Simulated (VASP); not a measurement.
# A first-principles U for Fe2As, part 3 of 4

What U does Fe2As call for? The start is a cell from a database of measured crystal structures.

VASP 6.6.1, plane waves and PAW; the level of theory is named at each step.

Still holding for the runs below: The magnetic state follows from one typed start and may not be the lowest. The k-mesh is coarse for a metal.

So far. Step 4 (Shifted potential, relaxed density, alpha -0.2): Energy at zero smearing: -45.22784 eV. Step 5 (Shifted potential, frozen density, alpha -0.1): Energy at zero smearing: -45.86605 eV.

The database entry behind the starting cell is an old determination (1935), so it need not match the best structure at ambient conditions.

## Step 6: Shifted potential, relaxed density, alpha -0.1

Level of this step: PBEsol, with a shift of one shell's potential, spin-polarised from a ferromagnetic start; plane waves and PAW (Fe, Fe, As) (VASP).

INCAR

```
SYSTEM = Fe2As
PREC = Accurate
ENCUT = 350
EDIFF = 1E-06
NELM = 150
ISMEAR = 1
SIGMA = 0.1
LREAL = .FALSE.
ALGO = Normal
GGA = PS
NBANDS = 30
ISPIN = 2
MAGMOM = 3 3 3 3 0 0
LMAXMIX = 4
LORBIT = 11
LWAVE = .FALSE.
LCHARG = .FALSE.
KPAR = 2
AMIX = 0.2
BMIX = 1E-04
AMIX_MAG = 0.8
BMIX_MAG = 1E-04
LDAU = .TRUE.
LDAUTYPE = 3
LDAUL = 2 -1 -1
LDAUU = -0.1 0 0
LDAUJ = -0.1 0 0
```

POSCAR

```
Fe2As
1.0
    3.6270000000      0.0000000000      0.0000000000
    0.0000000000      3.6270000000      0.0000000000
    0.0000000000      0.0000000000      5.9730000000
Fe Fe As
1 3 2
Direct
    0.5000000000      0.0000000000      0.6700000000
    0.0000000000      0.5000000000      0.3300000000
    0.5000000000      0.5000000000      0.0000000000
    0.0000000000      0.0000000000      0.0000000000
    0.5000000000      0.0000000000      0.2650000000
    0.0000000000      0.5000000000      0.7350000000
```

KPOINTS

```
Automatic mesh
0
Gamma
4 4 3
0 0 0
```

PAW data sets: Fe, Fe and As (PBE family, release 64).

The run is started by

```bash
$ mpirun -np 2 vasp_std
```

What it wrote:

```text
[... set-up lines as in an earlier step ...]
 entering main loop
       N       E                     dE             d eps       ncg     rms          rms(c)
DAV:   1    -0.458640123388E+02   -0.45864E+02   -0.22651E-02  2394   0.123E+00    0.133E+00
DAV:   2    -0.460672084317E+02   -0.20320E+00   -0.95886E-01  2342   0.125E+01    0.798E+00
DAV:   3    -0.458555525743E+02    0.21166E+00   -0.64675E-01  2458   0.111E+01    0.315E-01
DAV:   4    -0.458584737416E+02   -0.29212E-02   -0.10111E-02  1918   0.956E-01    0.370E-01
DAV:   5    -0.458582588929E+02    0.21485E-03   -0.16005E-03  2034   0.572E-01    0.197E-01
DAV:   6    -0.458581695008E+02    0.89392E-04   -0.29225E-04  2240   0.263E-01    0.542E-02
DAV:   7    -0.458581707007E+02   -0.11999E-05   -0.51831E-05  1938   0.818E-02    0.341E-02
DAV:   8    -0.458581690511E+02    0.16497E-05   -0.10589E-05  1914   0.468E-02    0.150E-02
DAV:   9    -0.458581695220E+02   -0.47095E-06   -0.55618E-06  1084   0.215E-02
   1 F= -.45858170E+02 E0= -.45859659E+02  d E =0.446925E-02  mag=     6.0682
```

Elapsed: 16 s, on 2 MPI ranks of AMD EPYC 7R43, shared host; peak memory 0.27 GiB; 31 s of CPU time.

OUTCAR, selected parts (step 6):

```text
   NELECT =      42.0000    total number of electrons

 E-fermi :   6.8845

 spin component 1
 k-point     1 :       0.0000    0.0000    0.0000
  band No.  band energies     occupation
    ...
     20       5.6722      1.00000
     21       6.2456      1.00000
     22       6.2926      1.00000
     23       6.2926      1.00000
     24       6.5011      1.00000
     25       7.4050     -0.00000
     26       8.2699     -0.00000
     27       9.1127      0.00000
     28       9.1127      0.00000
     29       9.1144      0.00000
    ...

 k-point     2 :       0.2500    0.0000    0.0000
  band No.  band energies     occupation
    ...
     20       5.7605      1.00000
     21       5.9919      1.00000
     22       6.2516      1.00000
     23       6.2679      1.00000
     24       6.2927      1.00000
     25       7.4830     -0.00000
     26       7.6102     -0.00000
     27       8.2685     -0.00000
     28       9.6666      0.00000
     29      11.2257      0.00000
    ...

  Total       -5.4614574     -5.4614574     -7.3020211      0.0000000      0.0000000      0.0000000
  in kB     -111.3605856   -111.3605856   -148.8901742      0.0000000      0.0000000      0.0000000
  external PRESSURE =    -123.8704484 kB  Pullay stress =       0.0000000 kB

 POSITION                                       TOTAL-FORCE (eV/Angst)
 -----------------------------------------------------------------------------------
      1.81350      0.00000      4.00191         0.000000      0.000000      0.186537
      0.00000      1.81350      1.97109         0.000000      0.000000     -0.182134
      1.81350      1.81350      0.00000         0.000000      0.000000      0.004731
      0.00000      0.00000      0.00000         0.000000      0.000000      0.004731
      1.81350      0.00000      1.58285         0.000000      0.000000     -0.236285
      0.00000      1.81350      4.39015         0.000000      0.000000      0.222422
 -----------------------------------------------------------------------------------
    total drift:                                0.000000     -0.000000      0.000100

  FREE ENERGIE OF THE ION-ELECTRON SYSTEM (eV)
  ---------------------------------------------------
  free  energy   TOTEN  =       -45.8581695220 eV

  energy  without entropy=      -45.8626387746  energy(sigma->0) =      -45.85965927

 magnetization (x)
# of ion       s       p       d       tot
------------------------------------------
    1        0.014  -0.000   2.195   2.209
    2        0.014  -0.000   2.166   2.179
    3       -0.003  -0.011   0.961   0.946
    4       -0.003  -0.011   0.961   0.946
    5        0.005  -0.069  -0.005  -0.069
    6        0.005  -0.069  -0.005  -0.069
--------------------------------------------------
tot          0.031  -0.161   6.272   6.143

[... 9 parts as in an earlier step ...]

[... 13 further parts left out ...]
```

This step gave:

```
electronic cycles       : 9
energy at zero smearing : -45.86 eV
Fermi energy            : 6.885 eV
```

Spin moment in the PAW sphere by atom:

```csv
atom,spin moment in the PAW sphere (μB)
Fe1,2.21
Fe2,2.18
Fe3,0.95
Fe4,0.95
As5,-0.07
As6,-0.07
```

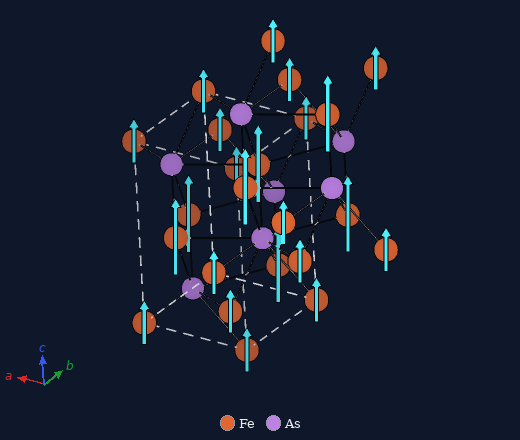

Spin moment in the PAW sphere as arrows, the longest 2.21 μB. Up and down stand for the sign. Arrows give size and sign along the axis of quantisation, drawn up and down the page. Each arrow also spans its atom, so small moments look longer than they are. 1×2×1 cells are drawn. Some periodic images of atoms are drawn too.

Force by atom:

| atom | x (eV/Å) | y (eV/Å) | z (eV/Å) | size |
| --- | --- | --- | --- | --- |
| Fe1 | 0.000 | 0.000 | 0.187 | 0.187 |
| Fe2 | 0.000 | 0.000 | -0.182 | 0.182 |
| Fe3 | 0.000 | 0.000 | 0.005 | 0.005 |
| Fe4 | 0.000 | 0.000 | 0.005 | 0.005 |
| As5 | 0.000 | 0.000 | -0.236 | 0.236 |
| As6 | 0.000 | 0.000 | 0.222 | 0.222 |

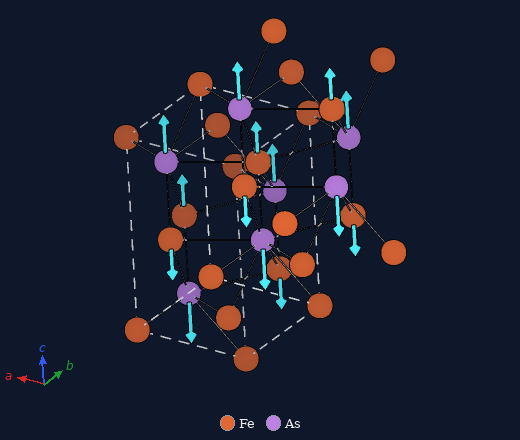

Force as arrows, the longest 0.236 eV/Å. 1×2×1 cells are drawn. Some periodic images of atoms are drawn too.

Energy at zero smearing: -45.85966 eV.

## Step 7: Shifted potential, frozen density, alpha 0.1

INCAR, as its differences from that of step 6:

```diff
@@ -25,3 +25,4 @@
 LDAUL = 2 -1 -1
-LDAUU = -0.1 0 0
-LDAUJ = -0.1 0 0
+LDAUU = 0.1 0 0
+LDAUJ = 0.1 0 0
+ICHARG = 11
```

POSCAR is that of step 6.

KPOINTS is that of step 6.

The WAVECAR or CHGCAR of an earlier step is read.

The run is started by

```bash
$ mpirun -np 2 vasp_std
```

What it wrote:

```text
[... set-up lines as in an earlier step ...]
 entering main loop
       N       E                     dE             d eps       ncg     rms          rms(c)
DAV:   1    -0.471343865754E+02   -0.47134E+02   -0.26523E-02  2432   0.132E+00
DAV:   2    -0.471344891723E+02   -0.10260E-03   -0.10260E-03  1446   0.238E-01
DAV:   3    -0.471344895538E+02   -0.38149E-06   -0.38145E-06  1532   0.130E-02
   1 F= -.47134490E+02 E0= -.47136497E+02  d E =0.602239E-02  mag=     6.0691
```

The job ended after 6.2 s (2 MPI ranks; peak memory 0.28 GiB; 11 s of CPU time).

OUTCAR, selected parts (step 7):

```text
  Total       -4.7378564     -4.7378564     -7.1532596      0.0000000      0.0000000      0.0000000
  in kB      -96.6061663    -96.6061663   -145.8568871      0.0000000      0.0000000      0.0000000
  external PRESSURE =    -113.0230732 kB  Pullay stress =       0.0000000 kB

 POSITION                                       TOTAL-FORCE (eV/Angst)
 -----------------------------------------------------------------------------------
      1.81350      0.00000      4.00191         0.000000      0.000000      0.113778
      0.00000      1.81350      1.97109         0.000000      0.000000     -0.105002
      1.81350      1.81350      0.00000         0.000000      0.000000     -0.064025
      0.00000      0.00000      0.00000         0.000000      0.000000     -0.064025
      1.81350      0.00000      1.58285         0.000000      0.000000      0.004900
      0.00000      1.81350      4.39015         0.000000      0.000000      0.114374
 -----------------------------------------------------------------------------------
    total drift:                                0.000000     -0.000000     -0.144190

  FREE ENERGIE OF THE ION-ELECTRON SYSTEM (eV)
  ---------------------------------------------------
  free  energy   TOTEN  =       -47.1344895538 eV

  energy  without entropy=      -47.1405119465  energy(sigma->0) =      -47.13649702

 magnetization (x)
# of ion       s       p       d       tot
------------------------------------------
    1        0.013   0.000   2.065   2.077
    2        0.014   0.000   2.196   2.210
    3       -0.003  -0.011   1.012   0.998
    4       -0.003  -0.011   1.012   0.998
    5        0.005  -0.069  -0.005  -0.069
    6        0.005  -0.067  -0.005  -0.067
--------------------------------------------------
tot          0.031  -0.157   6.275   6.149

[... 2 parts as in an earlier step ...]

[... 1 further part left out ...]
[key lines of the parts left out:]
E-fermi :   6.8401
```

Spin moment in the PAW sphere by atom:

```
atom  spin moment in the PAW sphere (μB)
 Fe1                                2.08
 Fe2                                2.21
 Fe3                                1.00
 Fe4                                1.00
 As5                               -0.07
 As6                               -0.07
```

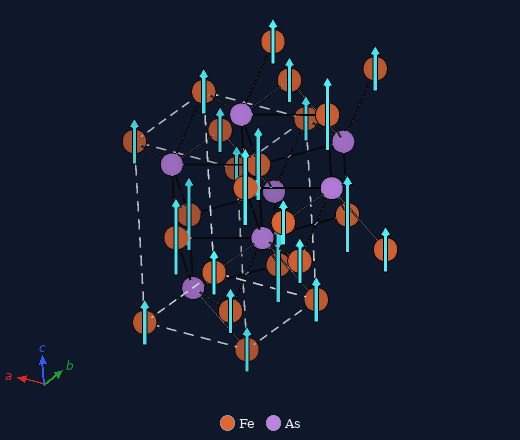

Spin moment in the PAW sphere as arrows, the longest 2.21 μB. Up and down stand for the sign. Arrows give size and sign along the axis of quantisation, drawn up and down the page. 1×2×1 cells are drawn. Some periodic images of atoms are drawn too.

Energy at zero smearing: -47.13650 eV.

## Step 8: Shifted potential, relaxed density, alpha 0.1

INCAR, as its differences from that of step 7:

```diff
@@ -27,2 +27 @@
 LDAUJ = 0.1 0 0
-ICHARG = 11
```

POSCAR is that of step 7.

KPOINTS is that of step 7.

The run is started by

```bash
$ mpirun -np 2 vasp_std
```

What it wrote:

```text
[... set-up lines as in an earlier step ...]
 entering main loop
       N       E                     dE             d eps       ncg     rms          rms(c)
DAV:   1    -0.471352562293E+02   -0.47135E+02   -0.29094E-02  2478   0.142E+00    0.156E+00
DAV:   2    -0.474048286867E+02   -0.26957E+00   -0.11677E+00  2346   0.148E+01    0.826E+00
DAV:   3    -0.471270566058E+02    0.27777E+00   -0.68199E-01  2424   0.122E+01    0.776E-01
DAV:   4    -0.471276656889E+02   -0.60908E-03   -0.16302E-02  2028   0.140E+00    0.215E-01
DAV:   5    -0.471276487163E+02    0.16973E-04   -0.93512E-04  1824   0.404E-01    0.845E-02
DAV:   6    -0.471276400409E+02    0.86754E-05   -0.99061E-05  1724   0.916E-02    0.572E-02
DAV:   7    -0.471276339584E+02    0.60825E-05   -0.20808E-05  1684   0.824E-02    0.304E-02
DAV:   8    -0.471276307590E+02    0.31995E-05   -0.84380E-06  1608   0.323E-02    0.964E-03
DAV:   9    -0.471276306549E+02    0.10406E-06   -0.16296E-06   844   0.155E-02
   1 F= -.47127631E+02 E0= -.47129391E+02  d E =0.528140E-02  mag=     6.0702
```

Wall time 19 s (2 MPI ranks); peak memory 0.28 GiB; 37 s of CPU time.

From OUTCAR (step 8):

```text
  Total       -5.6966704     -5.6966704     -7.3889057      0.0000000      0.0000000      0.0000000
  in kB     -116.1566414   -116.1566414   -150.6617754      0.0000000      0.0000000      0.0000000
  external PRESSURE =    -127.6583527 kB  Pullay stress =       0.0000000 kB

 POSITION                                       TOTAL-FORCE (eV/Angst)
 -----------------------------------------------------------------------------------
      1.81350      0.00000      4.00191         0.000000      0.000000      0.169299
      0.00000      1.81350      1.97109         0.000000      0.000000     -0.173544
      1.81350      1.81350      0.00000         0.000000      0.000000     -0.004618
      0.00000      0.00000      0.00000         0.000000      0.000000     -0.004618
      1.81350      0.00000      1.58285         0.000000      0.000000     -0.161253
      0.00000      1.81350      4.39015         0.000000      0.000000      0.174735
 -----------------------------------------------------------------------------------
    total drift:                                0.000000     -0.000000      0.000142

  FREE ENERGIE OF THE ION-ELECTRON SYSTEM (eV)
  ---------------------------------------------------
  free  energy   TOTEN  =       -47.1276306549 eV

  energy  without entropy=      -47.1329120520  energy(sigma->0) =      -47.12939112

 magnetization (x)
# of ion       s       p       d       tot
------------------------------------------
    1        0.013  -0.001   2.139   2.152
    2        0.013  -0.000   2.168   2.181
    3       -0.003  -0.011   0.990   0.976
    4       -0.003  -0.011   0.990   0.976
    5        0.005  -0.070  -0.005  -0.070
    6        0.005  -0.070  -0.005  -0.070
--------------------------------------------------
tot          0.030  -0.162   6.278   6.145

[... 2 parts as in an earlier step ...]

[... 1 further part left out ...]
[key lines of the parts left out:]
E-fermi :   6.8557
```

Spin moment in the PAW sphere by atom:

```
atom  spin moment in the PAW sphere (μB)
 Fe1                                2.15
 Fe2                                2.18
 Fe3                                0.98
 Fe4                                0.98
 As5                               -0.07
 As6                               -0.07
```

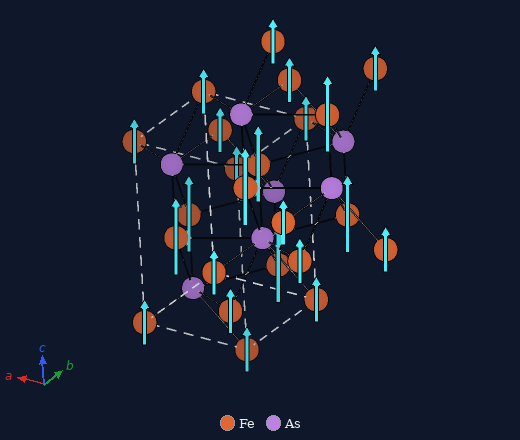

Spin moment in the PAW sphere as arrows, the longest 2.18 μB. Up and down stand for the sign. Arrows give size and sign along the axis of quantisation, drawn up and down the page. Each arrow also spans its atom, so small moments look longer than they are. 1×2×1 cells are drawn. Some periodic images of atoms are drawn too.

Energy at zero smearing: -47.12939 eV.

## Step 9: Shifted potential, frozen density, alpha 0.2

INCAR, as its differences from that of step 8:

```diff
@@ -25,3 +25,4 @@
 LDAUL = 2 -1 -1
-LDAUU = 0.1 0 0
-LDAUJ = 0.1 0 0
+LDAUU = 0.2 0 0
+LDAUJ = 0.2 0 0
+ICHARG = 11
```

POSCAR is that of step 8.

KPOINTS is that of step 8.

The run starts from files that an earlier step left in the folder.

The run is started by

```bash
$ mpirun -np 2 vasp_std
```

What it wrote:

```text
[... set-up lines as in an earlier step ...]
 entering main loop
       N       E                     dE             d eps       ncg     rms          rms(c)
DAV:   1    -0.477926750488E+02   -0.47793E+02   -0.10861E-01  2458   0.264E+00
DAV:   2    -0.477930883932E+02   -0.41334E-03   -0.41334E-03  1446   0.477E-01
DAV:   3    -0.477930899374E+02   -0.15441E-05   -0.15434E-05  1698   0.261E-02
DAV:   4    -0.477930899620E+02   -0.24618E-07   -0.24889E-07   796   0.289E-03
   1 F= -.47793090E+02 E0= -.47795246E+02  d E =0.646863E-02  mag=     6.0691
```

Elapsed: 10 s, on 2 MPI ranks; peak memory 0.28 GiB.

Parts of OUTCAR (step 9):

```text
  Total       -3.3329759     -3.3329759     -6.7446536      0.0000000      0.0000000      0.0000000
  in kB      -67.9602760    -67.9602760   -137.5253010      0.0000000      0.0000000      0.0000000
  external PRESSURE =     -91.1486177 kB  Pullay stress =       0.0000000 kB

 POSITION                                       TOTAL-FORCE (eV/Angst)
 -----------------------------------------------------------------------------------
      1.81350      0.00000      4.00191         0.000000      0.000000      0.056448
      0.00000      1.81350      1.97109         0.000000      0.000000     -0.037594
      1.81350      1.81350      0.00000         0.000000      0.000000     -0.130064
      0.00000      0.00000      0.00000         0.000000      0.000000     -0.130064
      1.81350      0.00000      1.58285         0.000000      0.000000      0.202931
      0.00000      1.81350      4.39015         0.000000      0.000000      0.038345
 -----------------------------------------------------------------------------------
    total drift:                                0.000000     -0.000000     -0.293355

  FREE ENERGIE OF THE ION-ELECTRON SYSTEM (eV)
  ---------------------------------------------------
  free  energy   TOTEN  =       -47.7930899620 eV

  energy  without entropy=      -47.7995585920  energy(sigma->0) =      -47.79524617

 magnetization (x)
# of ion       s       p       d       tot
------------------------------------------
    1        0.012   0.000   1.957   1.970
    2        0.014   0.001   2.230   2.245
    3       -0.003  -0.010   1.047   1.034
    4       -0.003  -0.010   1.047   1.034
    5        0.006  -0.069  -0.004  -0.068
    6        0.005  -0.064  -0.006  -0.065
--------------------------------------------------
tot          0.031  -0.152   6.272   6.151

[... 2 parts as in an earlier step ...]

[... 1 further part left out ...]
[key lines of the parts left out:]
E-fermi :   6.8071
```

[end of part 3 of 4]

[Lines on the potential files, build, host, timing and source positions are cut from VASP's logs without a mark.]

[Logs are printed without paths, hosts, clocks, repeated set-up lines and the standing remarks that a program may print on its own settings, such as how far it seeks lower states.]

[Hosts, paths, dates, database ids (printed as entryN), source tags and the programs' standing remarks are cut or masked in the printed files.]

[Runs that stopped without an error message from VASP are left out.]

[In band tables of VASP the shares of atoms and orbitals are scaled to a sum of 1 inside the atoms' spheres.]
